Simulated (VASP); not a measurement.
# Nb2Cu3O8: structure and properties in VASP, part 4 of 6

What structure and properties does LDA give Nb2Cu3O8, and how near are they to the measured ones? The start is a computed cell from the Materials Project.

VASP 6.6.1; LDA, no spin polarisation; plane waves and PAW (Nb_sv, Cu, O).

Still holding for the runs below: This run has no spin polarisation, although Cu can carry a moment. Its electron count is odd, so without a moment it is a metal by construction. Oxides and halides of Cu are often magnetic insulators, and a metal at this level, without U or exact exchange, may be an artefact.

So far. Step 4 (Second relaxation): It ends with a largest force of 0.007 eV/Å and a pressure of 0.05 GPa. The volume moved by under 0.01 %: the run met its threshold at the first step. Step 5 (Density, ELF and potential (LDA)): In this run the pressure is 0.05 GPa, small enough to go on.

### Step 6. Band structure (LDA)

Levels along the symmetry lines show where the bands peak and cross; KPOINTS_OPT computes them in the converged potential.

Contents of INCAR:

```
SYSTEM = Nb2Cu3O8
PREC = Accurate
ENCUT = 520
EDIFF = 1E-06
NELM = 100
ISMEAR = 0
SIGMA = 0.05
LREAL = .FALSE.
ALGO = Normal
GGA = CA
NBANDS = 83
LASPH = .TRUE.
LORBIT = 11
LWAVE = .FALSE.
LCHARG = .FALSE.
KPAR = 8
```

Contents of POSCAR:

```
Nb2Cu3O8
1.0
    5.1697097162      0.0199800688     -0.0561104239
    2.1717378808      4.9275240061     -0.0161874617
    0.8142109711      1.4986574467      5.5905710105
Nb Cu O
2 3 8
Direct
    0.7788700959      0.4633087257      0.3486995429
    0.2211299041      0.5366912743      0.6513004571
    0.0000000000      0.0000000000      0.0000000000
    0.5454367150      0.9263163861      0.7603035232
    0.4545632850      0.0736836139      0.2396964768
    0.7636097295      0.8024417003      0.0907612954
    0.2363902705      0.1975582997      0.9092387046
    0.7404988084      0.2442264772      0.1693401742
    0.2595011916      0.7557735228      0.8306598258
    0.6376127278      0.2630545038      0.6394391332
    0.3623872722      0.7369454962      0.3605608668
    0.8262860872      0.6832949639      0.5987529352
    0.1737139128      0.3167050361      0.4012470648
```

Contents of KPOINTS:

```
Automatic mesh
0
Gamma
5 5 4
0 0 0
```

Contents of KPOINTS_OPT:

```
Line mode
12
Line-mode
Reciprocal
  0.00000000   0.00000000   0.50000000 X
  0.00000000   0.00000000   0.00000000 GAMMA

  0.00000000   0.00000000   0.00000000 GAMMA
  0.50000000   0.00000000   0.00000000 Y

  0.50000000   0.00000000   0.50000000 L
  0.00000000   0.00000000   0.00000000 GAMMA

  0.00000000   0.00000000   0.00000000 GAMMA
  0.00000000   0.50000000   0.00000000 Z

  0.00000000   0.50000000   0.50000000 N
  0.00000000   0.00000000   0.00000000 GAMMA

  0.00000000   0.00000000   0.00000000 GAMMA
  0.50000000   0.50000000   0.00000000 M

  0.50000000   0.50000000   0.50000000 R
  0.00000000   0.00000000   0.00000000 GAMMA
```

PAW data sets: Nb_sv, Cu and O (LDA family, release 64).

Command:

```sh
$ mpirun -np 8 vasp_std
```

The program printed:

```text
[... set-up lines as in an earlier step ...]
 entering main loop
       N       E                     dE             d eps       ncg     rms          rms(c)
DAV:   1     0.163853352727E+04    0.16385E+04   -0.46238E+04  8968   0.171E+03
DAV:   2     0.204921365367E+03   -0.14336E+04   -0.12837E+04  8570   0.566E+02
DAV:   3    -0.931878057362E+02   -0.29811E+03   -0.27529E+03 10216   0.247E+02
DAV:   4    -0.126384795572E+03   -0.33197E+02   -0.32061E+02 12995   0.865E+01
DAV:   5    -0.128391363455E+03   -0.20066E+01   -0.19917E+01 15436   0.196E+01    0.350E+01
DAV:   6    -0.113627352206E+03    0.14764E+02   -0.18738E+02 14316   0.149E+02    0.204E+01
DAV:   7    -0.104855271290E+03    0.87721E+01   -0.37849E+01 13436   0.845E+01    0.104E+01
DAV:   8    -0.105370257414E+03   -0.51499E+00   -0.20849E+01 15468   0.519E+01    0.117E+01
DAV:   9    -0.104344436208E+03    0.10258E+01   -0.54976E+00 13532   0.340E+01    0.509E+00
DAV:  10    -0.104131841578E+03    0.21259E+00   -0.17441E+00 13140   0.123E+01    0.282E+00
DAV:  11    -0.104093773138E+03    0.38068E-01   -0.41779E-01 14596   0.469E+00    0.652E-01
DAV:  12    -0.104085278921E+03    0.84942E-02   -0.35084E-02 12692   0.141E+00    0.350E-01
DAV:  13    -0.104085076220E+03    0.20270E-03   -0.11514E-02 14860   0.771E-01    0.258E-01
DAV:  14    -0.104085089432E+03   -0.13212E-04   -0.84231E-03 12748   0.749E-01    0.257E-01
DAV:  15    -0.104085019407E+03    0.70026E-04   -0.69572E-03 12036   0.717E-01    0.218E-01
DAV:  16    -0.104084764288E+03    0.25512E-03   -0.18876E-03 12548   0.292E-01    0.215E-02
DAV:  17    -0.104084726440E+03    0.37848E-04   -0.18315E-04 13020   0.832E-02    0.477E-02
DAV:  18    -0.104084717348E+03    0.90921E-05   -0.75564E-05  8820   0.645E-02    0.389E-03
DAV:  19    -0.104084716894E+03    0.45445E-06   -0.13336E-05  6740   0.273E-02    0.187E-02
DAV:  20    -0.104084715573E+03    0.13202E-05   -0.10858E-05  6148   0.271E-02    0.733E-04
DAV:  21    -0.104084715436E+03    0.13709E-06   -0.13822E-06  5756   0.836E-03
   1 F= -.10408472E+03 E0= -.10407983E+03  d E =-.977724E-02
 Start KPOINTS_OPT (optional k-point list driver)
k-point batch [1-51\84]
       N       E                     dE             ncg
DAV:   1     0.568453668654E+05   -0.69035E+04     9194
DAV:   2    -0.127494209812E+05   -0.69595E+05     8498
DAV:   3    -0.274652522129E+05   -0.14716E+05    10161
DAV:   4    -0.291988301345E+05   -0.17336E+04    12907
DAV:   5    -0.293266382001E+05   -0.12781E+03    15772
DAV:   6    -0.293301646119E+05   -0.35264E+01    13524
DAV:   7    -0.293302955070E+05   -0.13090E+00    14860
DAV:   8    -0.293302995510E+05   -0.40441E-02    13020
DAV:   9    -0.293302997722E+05   -0.22114E-03    13116
DAV:  10    -0.293302997838E+05   -0.11665E-04     8980
DAV:  11    -0.293302997848E+05   -0.94011E-06     7148
k-point batch [52-84\84]
       N       E                     dE             ncg
DAV:   1     0.580188192901E+05   -0.42235E+04     5872
DAV:   2     0.127156908005E+05   -0.45303E+05     5502
DAV:   3     0.314162215657E+04   -0.95741E+04     6546
DAV:   4     0.201965526453E+04   -0.11220E+04     8342
DAV:   5     0.193647191485E+04   -0.83183E+02    10276
DAV:   6     0.193421305662E+04   -0.22589E+01     8756
DAV:   7     0.193413368874E+04   -0.79368E-01     9532
DAV:   8     0.193413086496E+04   -0.28238E-02     8356
DAV:   9     0.193413069941E+04   -0.16554E-03     8572
DAV:  10     0.193413069132E+04   -0.80969E-05     5764
DAV:  11     0.193413069071E+04   -0.60537E-06     4708
```

It took 3.8 min on 8 MPI ranks of Intel Xeon Platinum 8259CL at 2.50GHz (Skylake/Cascade Lake), shared host; peak memory 6.8 GiB.

OUTCAR, selected parts (step 6):

```text
   k-points           NKPTS =     51   k-points in BZ     NKDIM =     51   number of bands    NBANDS=     83

   NELECT =     107.0000    total number of electrons

 E-fermi :   5.4186

 k-point     1 :       0.0000    0.0000    0.0000
  band No.  band energies     occupation
    ...
     50       4.3467      2.00000
     51       4.7720      2.00000
     52       5.0361      2.00000
     53       5.2758      1.99995
     54       5.3685      1.84381
     55       5.5211      0.00375
     56       7.9243      0.00000
     57       8.1798      0.00000
     58       8.4014      0.00000
     59       8.4502      0.00000
    ...

  Total        0.0338765      0.0398553      0.0605359     -0.0037369      0.0265057      0.0138308
  in kB        0.3813174      0.4486154      0.6813978     -0.0420630      0.2983511      0.1556811
  external PRESSURE =       0.5037769 kB  Pullay stress =       0.0000000 kB

 POSITION                                       TOTAL-FORCE (eV/Angst)
 -----------------------------------------------------------------------------------
      5.31663      2.82111      1.89823         0.000952     -0.000916      0.001986
      2.83903      3.62505      3.62005        -0.000952      0.000916     -0.001986
      0.00000      0.00000      0.00000        -0.000000      0.000000     -0.000000
      5.45051      5.71478      4.20493         0.004686     -0.000727     -0.000668
      2.70515      0.73138      1.31334        -0.004686      0.000727      0.000668
      5.76423      4.10533      0.45157         0.000615     -0.005451      0.004254
      2.39143      2.34083      5.06670        -0.000615      0.005451     -0.004254
      4.49644      1.47201      0.90121        -0.003779      0.000635      0.003407
      3.65922      4.97415      4.61707         0.003779     -0.000635     -0.003407
      4.38820      2.26725      3.53479         0.001934      0.005213     -0.001337
      3.76746      4.17891      1.98348        -0.001934     -0.005213      0.001337
      6.24311      4.28079      3.28995         0.000726     -0.002011     -0.005883
      1.91255      2.16537      2.22833        -0.000726      0.002011      0.005883
 -----------------------------------------------------------------------------------
    total drift:                                0.000000      0.000000      0.000000

  FREE ENERGIE OF THE ION-ELECTRON SYSTEM (eV)
  ---------------------------------------------------
  free  energy   TOTEN  =      -104.0847154362 eV

  energy  without entropy=     -104.0749381966  energy(sigma->0) =     -104.07982682

[... 8 parts as in an earlier step ...]

[... 8 further parts left out ...]
```

Spin-orbit coupling is off here; it would split degenerate levels.

Numbers from this step:

```
bands    : 83
pressure : 0.05038 GPa
```

The electronic bands at the labelled points (eV, zero at the Fermi level; # counts the bands kept):

```
    point    #35    #36    #37    #38   #39   #40   #41   #42
        X  -0.81  -0.52  -0.28  -0.06  0.31  2.68  2.69  2.82
        Γ  -0.65  -0.38  -0.14  -0.05  0.10  2.51  2.76  2.98
        Y  -0.71  -0.54  -0.22   0.27  0.42  2.37  2.56  2.93
jump to L  -0.76  -0.62  -0.34  -0.18  0.42  2.29  2.32  2.95
        Γ  -0.65  -0.38  -0.14  -0.05  0.10  2.51  2.76  2.98
        Z  -0.82  -0.52  -0.48  -0.32  0.14  2.69  2.84  2.88
jump to N  -0.78  -0.66  -0.58  -0.11  0.15  2.64  2.74  2.91
        Γ  -0.65  -0.38  -0.14  -0.05  0.10  2.51  2.76  2.98
        M  -0.98  -0.55  -0.21  -0.07  0.53  2.44  2.49  2.53
jump to R  -0.78  -0.55  -0.12   0.18  0.38  2.56  2.73  2.81
        Γ  -0.65  -0.38  -0.14  -0.05  0.10  2.51  2.76  2.98
```

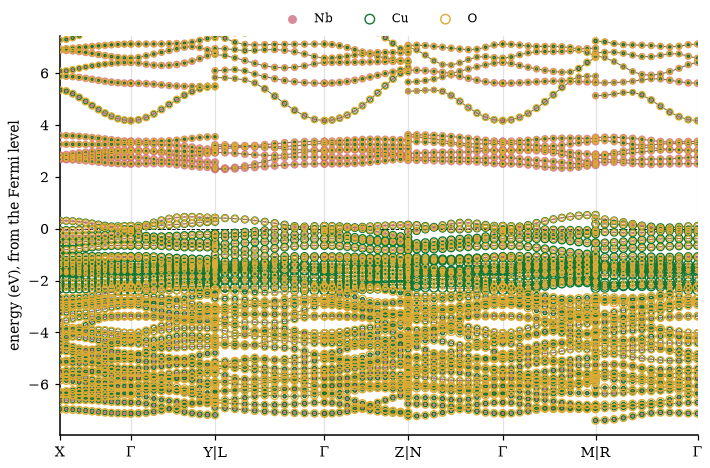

Electronic bands along the path; dots are coloured as in the legend, and their area grows with the weight.

There is no gap at this level.

### Step 7. Total and projected DOS (LDA)

Here the states are counted by energy and projected on the atoms. The mesh is finer than in the run before.

Edit INCAR of step 6 so:

```diff
@@ -5,3 +5,3 @@
 NELM = 100
-ISMEAR = 0
+ISMEAR = -5
 SIGMA = 0.05
@@ -16 +16,2 @@
 KPAR = 8
+NEDOS = 2001
```

POSCAR is that of step 6.

Contents of KPOINTS:

```
Automatic mesh
0
Gamma
7 7 6
0 0 0
```

Command:

```sh
$ mpirun -np 8 vasp_std
```

The program printed:

```text
[... set-up lines as in an earlier step ...]
 entering main loop
       N       E                     dE             d eps       ncg     rms          rms(c)
DAV:   1     0.163481159750E+04    0.16348E+04   -0.46233E+04 26116   0.171E+03
DAV:   2     0.205201528369E+03   -0.14296E+04   -0.12793E+04 24880   0.565E+02
DAV:   3    -0.930358109410E+02   -0.29824E+03   -0.27567E+03 29877   0.246E+02
DAV:   4    -0.126373624051E+03   -0.33338E+02   -0.32177E+02 37979   0.864E+01
DAV:   5    -0.128382255094E+03   -0.20086E+01   -0.19940E+01 44936   0.196E+01    0.350E+01
DAV:   6    -0.113645923328E+03    0.14736E+02   -0.18768E+02 41792   0.149E+02    0.204E+01
DAV:   7    -0.104838458191E+03    0.88075E+01   -0.37764E+01 38736   0.847E+01    0.104E+01
DAV:   8    -0.105374604533E+03   -0.53615E+00   -0.21082E+01 44816   0.519E+01    0.117E+01
DAV:   9    -0.104336228487E+03    0.10384E+01   -0.55348E+00 39296   0.341E+01    0.510E+00
DAV:  10    -0.104128322030E+03    0.20791E+00   -0.17493E+00 38488   0.122E+01    0.288E+00
DAV:  11    -0.104088730084E+03    0.39592E-01   -0.43909E-01 42208   0.473E+00    0.690E-01
DAV:  12    -0.104080260044E+03    0.84700E-02   -0.40758E-02 37288   0.142E+00    0.386E-01
DAV:  13    -0.104079727998E+03    0.53205E-03   -0.15821E-02 43520   0.876E-01    0.327E-01
DAV:  14    -0.104080082688E+03   -0.35469E-03   -0.13381E-02 36680   0.916E-01    0.323E-01
DAV:  15    -0.104079548846E+03    0.53384E-03   -0.93205E-03 34576   0.777E-01    0.228E-01
DAV:  16    -0.104079387723E+03    0.16112E-03   -0.22233E-03 37880   0.286E-01    0.314E-02
DAV:  17    -0.104079297822E+03    0.89901E-04   -0.22637E-04 38096   0.893E-02    0.458E-02
DAV:  18    -0.104079313344E+03   -0.15522E-04   -0.70448E-05 24120   0.563E-02    0.384E-03
DAV:  19    -0.104079302588E+03    0.10756E-04   -0.11882E-05 19048   0.250E-02    0.177E-02
DAV:  20    -0.104079311115E+03   -0.85270E-05   -0.10856E-05 17488   0.266E-02    0.122E-03
DAV:  21    -0.104079307410E+03    0.37052E-05   -0.17367E-06 16728   0.911E-03    0.547E-03
DAV:  22    -0.104079309130E+03   -0.17198E-05   -0.60017E-07 15720   0.621E-03    0.202E-03
DAV:  23    -0.104079308476E+03    0.65423E-06   -0.19153E-07 14968   0.356E-03
   1 F= -.10407931E+03 E0= -.10407931E+03  d E =0.000000E+00
 -----------------------------------------------------------------------------
|                                                                             |
|           W    W    AA    RRRRR   N    N  II  N    N   GGGG   !!!           |
|           W    W   A  A   R    R  NN   N  II  NN   N  G    G  !!!           |
|           W    W  A    A  R    R  N N  N  II  N N  N  G       !!!           |
|           W WW W  AAAAAA  RRRRR   N  N N  II  N  N N  G  GGG   !            |
|           WW  WW  A    A  R   R   N   NN  II  N   NN  G    G                |
|           W    W  A    A  R    R  N    N  II  N    N   GGGG   !!!           |
|                                                                             |
|     Tetrahedron method does not include variations of the Fermi             |
|     occupations, so forces and stress will be inaccurate. We suggest        |
|     using a different smearing scheme ISMEAR = 1 or 2 for metals in         |
|     relaxations.                                                            |
|                                                                             |
 -----------------------------------------------------------------------------
```

Wall time 5.9 min (8 MPI ranks); peak memory 9.4 GiB; 47 min of CPU time.

From OUTCAR (step 7):

```text
   k-points           NKPTS =    148   k-points in BZ     NKDIM =    148   number of bands    NBANDS=     83

   NELECT =     107.0000    total number of electrons

 E-fermi :   5.4203

 k-point     1 :       0.0000    0.0000    0.0000
  band No.  band energies     occupation
    ...
     50       4.3463      2.00000
     51       4.7717      2.00000
     52       5.0358      2.00000
     53       5.2772      2.00000
     54       5.3677      1.77905
     55       5.5217      0.00000
     56       7.9242      0.00000
     57       8.1799      0.00000
     58       8.4014      0.00000
     59       8.4504      0.00000
    ...

  Total        0.0209738      0.0348191      0.0857007     -0.0200812      0.0488108      0.0171319
  in kB        0.2360836      0.3919278      0.9646563     -0.2260356      0.5494195      0.1928381
  external PRESSURE =       0.5308893 kB  Pullay stress =       0.0000000 kB

 POSITION                                       TOTAL-FORCE (eV/Angst)
 -----------------------------------------------------------------------------------
      5.31663      2.82111      1.89823         0.000420     -0.011739     -0.001797
      2.83903      3.62505      3.62005        -0.000420      0.011739      0.001797
      0.00000      0.00000      0.00000         0.000000     -0.000000     -0.000000
      5.45051      5.71478      4.20493         0.012380      0.001592     -0.005932
      2.70515      0.73138      1.31334        -0.012380     -0.001592      0.005932
      5.76423      4.10533      0.45157        -0.003823     -0.001753      0.005167
      2.39143      2.34083      5.06670         0.003823      0.001753     -0.005167
      4.49644      1.47201      0.90121        -0.004317      0.001940      0.002348
      3.65922      4.97415      4.61707         0.004317     -0.001940     -0.002348
      4.38820      2.26725      3.53479         0.000087      0.001437     -0.001981
      3.76746      4.17891      1.98348        -0.000087     -0.001437      0.001981
      6.24311      4.28079      3.28995        -0.001693     -0.002194     -0.000699
      1.91255      2.16537      2.22833         0.001693      0.002194      0.000699
 -----------------------------------------------------------------------------------
    total drift:                                0.000000      0.000000      0.000000

  FREE ENERGIE OF THE ION-ELECTRON SYSTEM (eV)
  ---------------------------------------------------
  free  energy   TOTEN  =      -104.0793084759 eV

  energy  without entropy=     -104.0793084759  energy(sigma->0) =     -104.07930848

[... 6 parts as in an earlier step ...]

[... 10 further parts left out ...]
```

The DOS at the Fermi level is high for the number of transition-metal atoms. It is one value on this mesh and may be a narrow spike; if it stands, a magnetic instability is possible, which a run without spin can't show. With tetrahedra the forces and stress of a metal are not exact derivatives of the energy.

Numbers from this step:

| Item | Value |
| --- | --- |
| SCF cycles | 23 |
| irreducible k-points | 148 |
| free energy (TOTEN) | -104.0793 eV |
| Fermi energy | 5.420 eV |
| pressure | 0.05309 GPa |
| DOS at the Fermi level | 10.06 states/eV/cell |

The density of states has structure finer than the step of the table below, so its rows give means over 1 eV, whole bins alone (the curve runs from -12.0 to 4.14 eV). Peaks (eV: height): total -3.5: 14.0, -2.1: 15.5, -1.6: 25.9, 3.0: 14.0; Cu d -2.1: 11.9, -1.6: 19.5, -0.8: 6.34, -0.6: 7.40; O p -3.8: 6.20, -3.5: 7.10, -2.9: 7.28, -2.7: 6.42; Nb d 2.6: 5.96, 3.0: 8.31, 3.3: 6.70, 3.5: 6.32; Cu p -6.3: 0.317, -6.1: 0.351, -5.8: 0.326, -5.3: 0.290.

States under -12.0 eV and over 4.1 eV are left out. Density of states against energy, zero at the Fermi level; means over each step; values in states/eV/cell:

```
energy (eV)   total    Cu d     O p     Nb d    Cu p    Cu s     O s
         -8       0       0       0        0       0       0       0
         -7    5.57   0.470    2.47    0.669  0.0793   0.382  0.0279
         -6    10.9    1.57    4.87     1.16   0.277   0.151  0.0454
         -5    9.35    1.72    4.31    0.686   0.211   0.108  0.0510
         -4    10.5    2.12    5.08    0.403   0.210  0.0763  0.0601
         -3    11.3    2.36    5.90    0.313   0.188  0.0502  0.0391
         -2    12.9    9.57    1.84    0.304  0.0544  0.0828  0.0267
         -1    11.1    7.40    2.25    0.288  0.0658  0.0700  0.0491
          0    6.50    3.52    1.84    0.366  0.0216  0.0221   0.105
          1  0.0556  0.0211  0.0159  0.00135  8.6e-5  1.1e-4  3.1e-4
          2    1.52  0.0331   0.184    0.953  0.0177  0.0416  0.0109
          3    9.76   0.303    1.81     5.80   0.118   0.102  0.0453
```

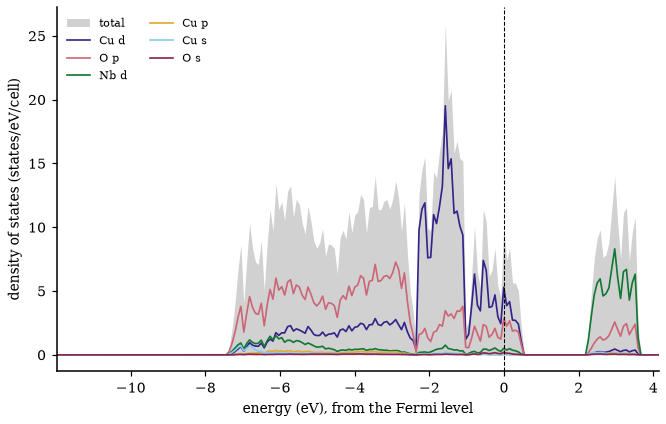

Density of states, plotted against energy.

The finer mesh and the other smearing move the Fermi level by +0.00 eV from the 5×5×4 run, a small shift, which tests the Fermi level alone. Of the states within 0.3 eV of the Fermi level, the largest shares in the PAW spheres are Cu d 53 %, O p 29 % and Nb d 6 %. The rest lies in smaller channels or between the spheres.

[end of part 4 of 6]

[Lines on the potential files, build, host, timing and source positions are cut from VASP's logs without a mark.]

[Logs are printed without paths, hosts, clocks, repeated set-up lines and the standing remarks that a program may print on its own settings, such as how far it seeks lower states.]

[Hosts, paths, dates, database ids (printed as entryN), source tags and the programs' standing remarks are cut or masked in the printed files.]

[A measured line is paired with the nearest computed mode of its activity, which favours agreement.]

[In band tables of VASP the shares of atoms and orbitals are scaled to a sum of 1 inside the atoms' spheres.]
